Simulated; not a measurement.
# TiO2: symmetry broken, then relaxed, part 2 of 3

Aim: for TiO2, relax the cell, break the symmetry and see whether a relaxation comes back and disturb the structure and relax it again.

DFT r2SCAN+U, scalar-relativistic, plane waves, PAW.

### Step 4. The reference: the undisturbed cell on the scan's mesh

The input, input.yaml:

```yaml
crystal:
  lattice:
    - [4.8405432038, 0.0, 0.0071426611]
    - [0.0, 4.8878828904, 0.0]
    - [-0.8605065312, 0.0, 4.9722700595]
  atoms:
    - { symbol: Ti, position: [0.2756610209, 0.451922741, 0.7088640995] }
    - { symbol: Ti, position: [0.7243389791, 0.951922741, 0.7911359005] }
    - { symbol: Ti, position: [0.7243389791, 0.548077259, 0.2911359005] }
    - { symbol: Ti, position: [0.2756610209, 0.048077259, 0.2088640995] }
    - { symbol: O, position: [0.4466500982, 0.7428273136, 0.9696629835] }
    - { symbol: O, position: [0.5533499018, 0.2428273136, 0.5303370165] }
    - { symbol: O, position: [0.5533499018, 0.2571726864, 0.0303370165] }
    - { symbol: O, position: [0.4466500982, 0.7571726864, 0.4696629835] }
    - { symbol: O, position: [0.0659989249, 0.3249125874, 0.3517066805] }
    - { symbol: O, position: [0.9340010751, 0.8249125874, 0.1482933195] }
    - { symbol: O, position: [0.9340010751, 0.6750874126, 0.6482933195] }
    - { symbol: O, position: [0.0659989249, 0.1750874126, 0.8517066805] }
basis:
  ecutwfc: 500
kpoints:
  mp_grid: { grid: [6, 6, 6] }
hamiltonian:
  xc: r2scan
  hubbard: { sites: [{ species: Ti, l: d, u_eff: 4.0 }] }
scf:
  occupations: { method: gaussian, width: 0.05 }
output:
  forces: true
  stress: true
  eigenvalues: true
```

Run with:

```
$ dft run input.yaml --threads 2 --pin off --max-ram 5120MiB --backend cpu --events-out ev --progress --plain --runs-dir out
```

Log:

```text
Warning: RAYON_NUM_THREADS=2 ignored (pool sized by the plan → 2); use --threads N
Ti: projections on atomic orbitals take those of the free atom [Ne] 3s2 3p6 3d2 4s2, of charge +0.00 (hamiltonian.pseudopotentials.projection_atoms); the dataset's partial waves leave at most 4.1e-7 of an orbital's norm unspanned inside its sphere
O: projections on atomic orbitals take those of the free atom [He] 2s2 2p4, of charge +0.00 (hamiltonian.pseudopotentials.projection_atoms); the dataset's partial waves leave at most 1.9e-8 of an orbital's norm unspanned inside its sphere
Engine: dft, x86_64-unknown-linux-gnu
Pseudopotentials: kind: paw
Pseudopotential: Ti, paw, valence charge 12, recommended cutoff 500 eV (meta_gga), Ti.paw
Pseudopotential: O, paw, valence charge 6, recommended cutoff 500 eV (meta_gga), O.paw
Functional definition: r2SCAN
  parameter k0 = 0.174
  parameter k1 = 0.065
  parameter a1 = 4.9479
  exchange = r2scan_x(k0 = k0, k1 = k1, a1 = a1)
  correlation = r2scan_c
Crystal: 12 atoms, lattice volume = 117.674 Å³
Basis set: ecut = 500 eV, 2983 PW (Γ), exchange–correlation on 144×144×160 points (64 copies of the dense FFT grid, shifted against one another)
Bands: 60, of which v1, the nominal top of the filled ones, is band 48 counted from 1 (47 counted from 0)
Symmetry: 4 space group operations
Space group: P21/c (ITA 14), of the structure as read, at distance tolerance 4.9e-5 Å
k-points: 80 of 216
Non-local potential: Ti, projectors of the file, l = 0: 3, l = 1: 2, l = 2: 3, l = 3: 1
Non-local potential: O, projectors of the file, l = 0: 2, l = 1: 2, l = 2: 1
PAW form: soft (Blöchl's): semilocal exchange-correlation on the pseudo side does not see the compensation charge
PAW frozen core: Ti, regenerated for the run's functional (the file was generated under x = pbe(κ = 0.804, μ = 0.2195149727645171), c = pbe(β = 0.06672455060314922))
PAW frozen core: O, regenerated for the run's functional (the file was generated under x = pbe(κ = 0.804, μ = 0.2195149727645171), c = pbe(β = 0.06672455060314922))
PAW one-centre angular grid: Ti, 590 points (default); XC on 160 Gauss nodes
PAW one-centre angular grid: O, 302 points (default); XC on 160 Gauss nodes
Initial density: superposition of atomic densities (chi_scale 0.1, normalization cell, long waves of neutral atoms under a Hubbard term (reshape's long-wave potential 0.02 eV rms, cloud 2.26 Å wide))
Initial wavefunctions: pseudopotential atomic-orbital guess
Functional: x = r2scan, c = r2scan; τ floored in thin density (d = 2e-4 eV/Å³)
SCF iter   1: F=—  HF=-14572.858241 eV  |F-HF|=—  |Δ(HF+E_count)|=         —  Δρ=1.11e-1  dr2=1.56e1  dr2_τ=2.18e0  ethr=3.10e-3  ⟨swp⟩=5.2  Hψ=18286  notcnv=0
preconditioner: auto → Resta (q_TF=auto, 2.637 Å⁻¹)  ε∞=6.3  [insulator: Δε(μ)=4.229 eV  Ē_g=11.871 eV  σ=0.050 eV  W_gap=1.00  n_scr=32 (ndim 8)  ℏωp=27.4 eV  f_vac=0.000  D(μ)=0.00/eV (n_scr^D=0)  ε∞_Penn≈6.3]
SCF iter   2: F=—  HF=-14571.355620 eV  |F-HF|=—  |Δ(HF+E_count)|=    1.50e0  Δρ=5.22e-2  dr2=1.59e0  dr2_τ=7.93e-1  ethr=3.10e-3  ⟨swp⟩=3.0  Hψ=9988  notcnv=0  defer=479
SCF iter   3: F=—  HF=-14571.594059 eV  |F-HF|=—  |Δ(HF+E_count)|=   2.38e-1  Δρ=2.66e-2  dr2=5.61e-1  dr2_τ=3.78e-2  ethr=1.66e-3  ⟨swp⟩=2.9  Hψ=6874  notcnv=0  defer=479
SCF iter   4: F=—  HF=-14571.746220 eV  |F-HF|=—  |Δ(HF+E_count)|=   1.52e-1  Δρ=8.14e-3  dr2=6.83e-2  dr2_τ=5.53e-3  ethr=5.85e-4  ⟨swp⟩=3.3  Hψ=7327  notcnv=0  defer=477
SCF iter   5: F=—  HF=-14571.747506 eV  |F-HF|=—  |Δ(HF+E_count)|=   1.29e-3  Δρ=2.10e-3  dr2=6.56e-3  dr2_τ=3.92e-4  ethr=7.11e-5  ⟨swp⟩=2.7  Hψ=6932  notcnv=0  defer=478
SCF iter   6: F=—  HF=-14571.747519 eV  |F-HF|=—  |Δ(HF+E_count)|=   1.26e-5  Δρ=1.39e-3  dr2=2.14e-3  dr2_τ=2.47e-4  ethr=6.83e-6  ⟨swp⟩=2.1  Hψ=7132  notcnv=0  defer=468
SCF iter   7: F=—  HF=-14571.747225 eV  |F-HF|=—  |Δ(HF+E_count)|=   2.93e-4  Δρ=5.02e-4  dr2=3.04e-4  dr2_τ=1.63e-5  ethr=2.23e-6  ⟨swp⟩=2.0  Hψ=6200  notcnv=0  defer=468
SCF iter   8: F=—  HF=-14571.747192 eV  |F-HF|=—  |Δ(HF+E_count)|=   3.33e-5  Δρ=1.05e-4  dr2=1.58e-5  dr2_τ=1.16e-6  ethr=3.16e-7  ⟨swp⟩=2.0  Hψ=6501  notcnv=0  defer=466
SCF iter   9: F=—  HF=-14571.747189 eV  |F-HF|=—  |Δ(HF+E_count)|=   2.61e-6  Δρ=2.39e-5  dr2=7.55e-7  dr2_τ=2.11e-8  ethr=1.65e-8  ⟨swp⟩=2.0  Hψ=6249  notcnv=0  defer=466
SCF iter  10: F=-14571.747189 eV  HF=-14571.747189 eV  |F-HF|=2.88e-9  |Δ(HF+E_count)|=   2.54e-8  Δρ=3.61e-6  dr2=1.66e-8  dr2_τ=1.75e-9  ethr=1.04e-10  ⟨swp⟩=11.6  Hψ=21648  notcnv=0
SCF 1 converged in 10 iterations: F = -14571.747189 eV  dr2 = 1.66e-8
SCF converged after 10 iterations
Free energy (F): -14571.747189 eV
Harris-Foulkes:  -14571.747189 eV  (|F-HF|=2.88e-9)
Internal energy: -14571.747189 eV  (E = F + TS)
E sigma→0 (E₀):  -14571.747189 eV
Fermi energy:    11.687657 eV
--- Per-component energies (eV) ---
  E_band       = -777.316655
  E_kinetic    = 2504.541931
  E_local      = -5714.445457  (includes V_loc(G=0)·N_el)
  E_nonlocal   = 379.792099
  E_hartree    = 2167.115904
  E_xc         = -968.863685
  E_vxc        = -1389.703791  (∫ρ·V_xc dr)
  E_hubbard    = 12.601781  (on-site DFT+U / exact-exchange correction)
  E_vhub       = 9.026322  (the Hubbard potential's part of the band-sum identity)
  E_paw        = -5491.968086  (= ΣΔE_a)
  E_vpaw       = -991.332817  (= ΣTr[D̂ρ^β])
  E_aug_tail   = 0.008848  (compensation charges beyond the density's cutoff)
  E_vtau       = 90.562539  (kinetic-family band-sum trace: ∫τ·v_τ [+ j·A + Jᵃ·Aᵃ] dr)
  E_ewald      = -7459.261168
  E_core_change = -1.269356  (= ΣΔE_core)
  E_smearing   = -0.000000  (= −TS)
  E_closure    = 0.000000  (closes the sum)
  Σ components = -14571.747189   (vs F -14571.747189, Δ=0.00e0)
--- Forces (eV/Å), atoms counted from 1 ---
  atom   1  Ti    -0.00251715    -0.00088854    -0.00027990
  atom   2  Ti     0.00251715    -0.00088854     0.00027990
  atom   3  Ti     0.00251715     0.00088854     0.00027990
  atom   4  Ti    -0.00251715     0.00088854    -0.00027990
  atom   5  O     -0.00112300    -0.00069322    -0.00054718
  atom   6  O      0.00112300    -0.00069322     0.00054718
  atom   7  O      0.00112300     0.00069322     0.00054718
  atom   8  O     -0.00112300     0.00069322    -0.00054718
  atom   9  O      0.00102380    -0.00095443     0.00031965
  atom  10  O     -0.00102380    -0.00095443    -0.00031965
  atom  11  O     -0.00102380     0.00095443    -0.00031965
  atom  12  O      0.00102380     0.00095443     0.00031965
  max |Σ_I F_I| component: 1.73e-18 eV/Å
--- Stress (GPa, compression-positive) ---
       -0.009497       0.000000      -0.003915
        0.000000       0.000762       0.000000
       -0.003916       0.000000       0.002326
  P = ⅓ Tr σ = -0.0021 GPa (-0.021 kbar)
--- Band table (eV; the first three rows and the last of 80) ---
  k-point 0: bands = ["-49.9249", "-49.8916", "-49.8899", "-49.8874", "-25.2009", "-25.1753", "-25.1499", "-25.0822", "-25.0319", "-24.9969", "-24.9915", "-24.9678", "-24.9525", "-24.9518", "-24.9092", "-24.8822", "-9.5489", "-7.8834", "-7.7790", "-7.5336", "-7.4798", "-7.4507", "-7.3854", "-7.1044", "4.3536", "4.4736", "4.9065", "5.0866", "5.0882", "5.3272", "5.8621", "6.4101", "6.4745", "6.7105", "6.8592", "6.9802", "7.6046", "7.9935", "8.0139", "8.1257", "8.2542", "8.8203", "8.9238", "9.0096", "9.5046", "9.6262", "10.0290", "10.1370", "13.3815", "13.4727", "13.7977", "13.8603", "14.0474", "14.0723", "14.1389", "14.3194", "14.5106", "14.6648", "14.9146", "14.9851"]
  k-point 1: bands = ["-49.9228", "-49.8935", "-49.8900", "-49.8881", "-25.1899", "-25.1604", "-25.1468", "-25.0917", "-25.0247", "-25.0130", "-24.9899", "-24.9778", "-24.9471", "-24.9437", "-24.9113", "-24.8966", "-9.4527", "-8.0169", "-7.7469", "-7.5371", "-7.5038", "-7.4235", "-7.3881", "-7.1263", "4.4134", "4.5904", "5.0879", "5.1065", "5.2218", "5.3918", "5.8038", "6.3262", "6.4918", "6.5848", "6.9424", "7.0760", "7.6088", "7.7105", "8.1175", "8.1924", "8.2859", "8.7366", "8.7844", "8.9072", "9.3817", "9.5026", "9.9390", "10.0092", "13.4117", "13.4861", "13.7047", "13.9475", "14.0403", "14.0943", "14.2535", "14.3466", "14.5371", "14.5408", "14.9247", "15.0431"]
  k-point 2: bands = ["-49.9167", "-49.8993", "-49.8902", "-49.8893", "-25.1601", "-25.1378", "-25.1265", "-25.1031", "-25.0579", "-25.0100", "-24.9985", "-24.9737", "-24.9455", "-24.9404", "-24.9240", "-24.9167", "-9.1818", "-8.3610", "-7.6660", "-7.5398", "-7.5277", "-7.4212", "-7.3632", "-7.1949", "4.6036", "4.9057", "5.0590", "5.2070", "5.6093", "5.7075", "5.8626", "6.0508", "6.2610", "6.7515", "7.1206", "7.1319", "7.5168", "7.6024", "7.9047", "7.9547", "8.3191", "8.5148", "8.5356", "8.9864", "9.0186", "9.5217", "9.5391", "9.8335", "13.5074", "13.5504", "13.6461", "13.8251", "14.1400", "14.1599", "14.3333", "14.3808", "14.4818", "14.6339", "14.9634", "15.1109"]
  k-point 79: bands = ["-49.8996", "-49.8996", "-49.8915", "-49.8915", "-25.1736", "-25.1736", "-25.1726", "-25.1726", "-25.0079", "-25.0079", "-24.9449", "-24.9449", "-24.9407", "-24.9407", "-24.9123", "-24.9123", "-8.3440", "-8.3440", "-7.9702", "-7.9702", "-7.5409", "-7.5409", "-7.3677", "-7.3677", "5.3513", "5.3513", "5.4959", "5.4959", "5.7399", "5.7399", "6.1659", "6.1659", "6.8982", "6.8982", "6.9918", "6.9918", "7.4608", "7.4608", "7.5034", "7.5034", "8.0969", "8.0969", "8.7615", "8.7615", "8.8883", "8.8883", "9.1515", "9.1515", "13.4995", "13.4995", "13.7424", "13.7424", "14.0595", "14.0595", "14.0673", "14.0673", "14.2913", "14.2913", "14.5288", "14.5288"]
Occupation matrices written to <dir>
```

It took 63 s on 2 threads of Intel Xeon Platinum 8259CL at 2.50GHz (Skylake/Cascade Lake), shared host; peak memory 1.5 GiB.

The reference gives a free energy of -14571.7472 eV, pressure 0.00 GPa, largest force 0.003 eV/Å and gap on the mesh 3.10 eV.

### Step 5. Breaking the symmetry

Atom 1 moved 0.45 Å. Displacements in the unstrained cell, with the mean shift removed:

| atom | ux (Å) | uy (Å) | uz (Å) |
| --- | --- | --- | --- |
| Ti1 | -0.203 | 0.182 | -0.309 |
| Ti2 | 0.018 | -0.017 | 0.028 |
| Ti3 | 0.018 | -0.017 | 0.028 |
| Ti4 | 0.018 | -0.017 | 0.028 |
| O5 | 0.018 | -0.017 | 0.028 |
| O6 | 0.018 | -0.017 | 0.028 |
| O7 | 0.018 | -0.017 | 0.028 |
| O8 | 0.018 | -0.017 | 0.028 |
| O9 | 0.018 | -0.017 | 0.028 |
| O10 | 0.018 | -0.017 | 0.028 |
| O11 | 0.018 | -0.017 | 0.028 |
| O12 | 0.018 | -0.017 | 0.028 |

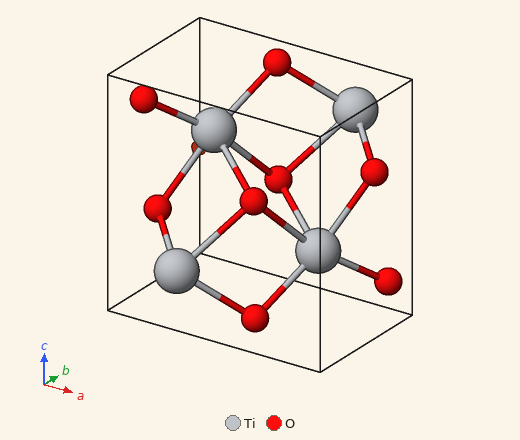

The displacements as arrows, enlarged. Each atom of the cell is drawn once.

### Step 6. Single point of the disturbed structure

The input, input.yaml:

```yaml
crystal:
  lattice:
    - [4.8405432038, 0.0, 0.0071426611]
    - [0.0, 4.8878828904, 0.0]
    - [-0.8605065312, 0.0, 4.9722700595]
  atoms:
    - { symbol: Ti, position: [0.222642522, 0.4892561641, 0.6467683759] }
    - { symbol: Ti, position: [0.7291588426, 0.9485287934, 0.7967809663] }
    - { symbol: Ti, position: [0.7291588426, 0.5446833114, 0.2967809663] }
    - { symbol: Ti, position: [0.2804808844, 0.0446833114, 0.2145091653] }
    - { symbol: O, position: [0.4514699617, 0.739433366, 0.9753080493] }
    - { symbol: O, position: [0.5581697653, 0.239433366, 0.5359820823] }
    - { symbol: O, position: [0.5581697653, 0.2537787388, 0.0359820823] }
    - { symbol: O, position: [0.4514699617, 0.7537787388, 0.4753080493] }
    - { symbol: O, position: [0.0708187884, 0.3215186398, 0.3573517463] }
    - { symbol: O, position: [0.9388209386, 0.8215186398, 0.1539383853] }
    - { symbol: O, position: [0.9388209386, 0.671693465, 0.6539383853] }
    - { symbol: O, position: [0.0708187884, 0.171693465, 0.8573517463] }
basis:
  ecutwfc: 500
kpoints:
  mp_grid: { grid: [6, 6, 6] }
hamiltonian:
  xc: r2scan
  hubbard: { sites: [{ species: Ti, l: d, u_eff: 4.0 }] }
scf:
  occupations: { method: gaussian, width: 0.05 }
output:
  forces: true
  stress: true
  eigenvalues: true
```

Run with:

```
$ dft run input.yaml --threads 2 --pin off --max-ram 5120MiB --backend cpu --events-out ev --progress --plain --runs-dir out
```

Log:

```text
Warning: RAYON_NUM_THREADS=2 ignored (pool sized by the plan → 2); use --threads N
Ti: projections on atomic orbitals take those of the free atom [Ne] 3s2 3p6 3d2 4s2, of charge +0.00 (hamiltonian.pseudopotentials.projection_atoms); the dataset's partial waves leave at most 4.1e-7 of an orbital's norm unspanned inside its sphere
O: projections on atomic orbitals take those of the free atom [He] 2s2 2p4, of charge +0.00 (hamiltonian.pseudopotentials.projection_atoms); the dataset's partial waves leave at most 1.9e-8 of an orbital's norm unspanned inside its sphere
[... 10 set-up lines as earlier in the session ...]
Crystal: 12 atoms, lattice volume = 117.674 Å³
Basis set: ecut = 500 eV, 2983 PW (Γ), exchange–correlation on 144×144×160 points (64 copies of the dense FFT grid, shifted against one another)
Bands: 60, of which v1, the nominal top of the filled ones, is band 48 counted from 1 (47 counted from 0)
Symmetry: 1 space group operations
Space group: P1 (ITA 1), of the structure as read, at distance tolerance 4.9e-5 Å
k-points: 112 of 216 (time reversal used)
[... 10 set-up lines as earlier in the session ...]
SCF iter   1: F=—  HF=-14570.947366 eV  |F-HF|=—  |Δ(HF+E_count)|=         —  Δρ=1.13e-1  dr2=1.56e1  dr2_τ=2.30e0  ethr=3.10e-3  ⟨swp⟩=5.2  Hψ=25661  notcnv=0
preconditioner: auto → Resta (q_TF=auto, 2.637 Å⁻¹)  ε∞=6.3  [insulator: Δε(μ)=3.526 eV  Ē_g=11.909 eV  σ=0.050 eV  W_gap=1.00  n_scr=32 (ndim 8)  ℏωp=27.4 eV  f_vac=0.000  D(μ)=0.00/eV (n_scr^D=0)  ε∞_Penn≈6.3]
SCF iter   2: F=—  HF=-14569.379352 eV  |F-HF|=—  |Δ(HF+E_count)|=    1.57e0  Δρ=5.33e-2  dr2=1.81e0  dr2_τ=7.83e-1  ethr=3.10e-3  ⟨swp⟩=3.0  Hψ=13878  notcnv=0  defer=646
SCF iter   3: F=—  HF=-14569.618204 eV  |F-HF|=—  |Δ(HF+E_count)|=   2.39e-1  Δρ=2.71e-2  dr2=6.46e-1  dr2_τ=4.05e-2  ethr=1.89e-3  ⟨swp⟩=2.9  Hψ=9494  notcnv=0  defer=646
SCF iter   4: F=—  HF=-14569.772389 eV  |F-HF|=—  |Δ(HF+E_count)|=   1.54e-1  Δρ=1.58e-2  dr2=2.50e-1  dr2_τ=2.50e-2  ethr=6.73e-4  ⟨swp⟩=2.2  Hψ=11235  notcnv=0  defer=648
SCF iter   5: F=—  HF=-14569.754116 eV  |F-HF|=—  |Δ(HF+E_count)|=   1.83e-2  Δρ=4.09e-3  dr2=2.48e-2  dr2_τ=1.23e-3  ethr=2.61e-4  ⟨swp⟩=3.0  Hψ=10783  notcnv=0  defer=649
SCF iter   6: F=—  HF=-14569.752203 eV  |F-HF|=—  |Δ(HF+E_count)|=   1.91e-3  Δρ=1.31e-3  dr2=2.05e-3  dr2_τ=1.97e-4  ethr=2.59e-5  ⟨swp⟩=2.8  Hψ=12642  notcnv=0  defer=653
SCF iter   7: F=—  HF=-14569.752427 eV  |F-HF|=—  |Δ(HF+E_count)|=   2.24e-4  Δρ=7.66e-4  dr2=6.73e-4  dr2_τ=6.06e-5  ethr=2.13e-6  ⟨swp⟩=2.0  Hψ=8885  notcnv=0  defer=653
SCF iter   8: F=—  HF=-14569.752347 eV  |F-HF|=—  |Δ(HF+E_count)|=   7.97e-5  Δρ=2.47e-4  dr2=6.76e-5  dr2_τ=8.62e-6  ethr=7.01e-7  ⟨swp⟩=2.0  Hψ=8890  notcnv=0  defer=653
SCF iter   9: F=—  HF=-14569.752344 eV  |F-HF|=—  |Δ(HF+E_count)|=   2.37e-6  Δρ=8.94e-5  dr2=1.00e-5  dr2_τ=8.40e-7  ethr=7.05e-8  ⟨swp⟩=2.0  Hψ=9472  notcnv=0  defer=653
SCF iter  10: F=—  HF=-14569.752344 eV  |F-HF|=—  |Δ(HF+E_count)|=   1.62e-7  Δρ=3.44e-5  dr2=1.56e-6  dr2_τ=1.14e-7  ethr=1.05e-8  ⟨swp⟩=2.0  Hψ=8680  notcnv=0  defer=653
```

Wall time 2.1 min (2 threads of Intel Xeon Platinum 8259CL at 2.50GHz (Skylake/Cascade Lake), shared host).

Time ran out before the run ended; nothing from it is used below.

### Step 7. The disturbance

All Ti atoms moved 0.8 Å in one direction. Displacements in the unstrained cell, with the mean shift removed:

| atom | ux (Å) | uy (Å) | uz (Å) |
| --- | --- | --- | --- |
| Ti1 | -0.166 | 0.423 | 0.279 |
| Ti2 | -0.166 | 0.423 | 0.279 |
| Ti3 | -0.166 | 0.423 | 0.279 |
| Ti4 | -0.166 | 0.423 | 0.279 |
| O5 | 0.083 | -0.212 | -0.139 |
| O6 | 0.083 | -0.212 | -0.139 |
| O7 | 0.083 | -0.212 | -0.139 |
| O8 | 0.083 | -0.212 | -0.139 |
| O9 | 0.083 | -0.212 | -0.139 |
| O10 | 0.083 | -0.212 | -0.139 |
| O11 | 0.083 | -0.212 | -0.139 |
| O12 | 0.083 | -0.212 | -0.139 |

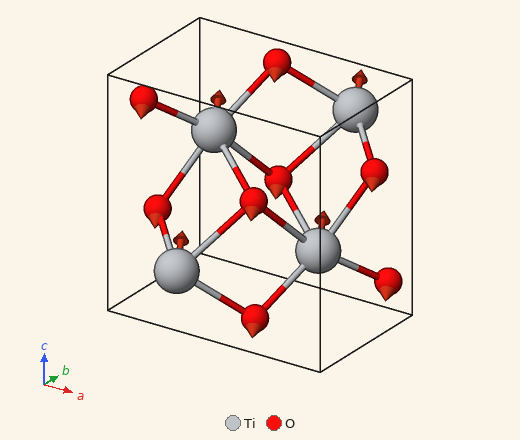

The displacements as arrows, enlarged. Each atom of the cell is drawn once.

(Part 2 of 3 ends here.)
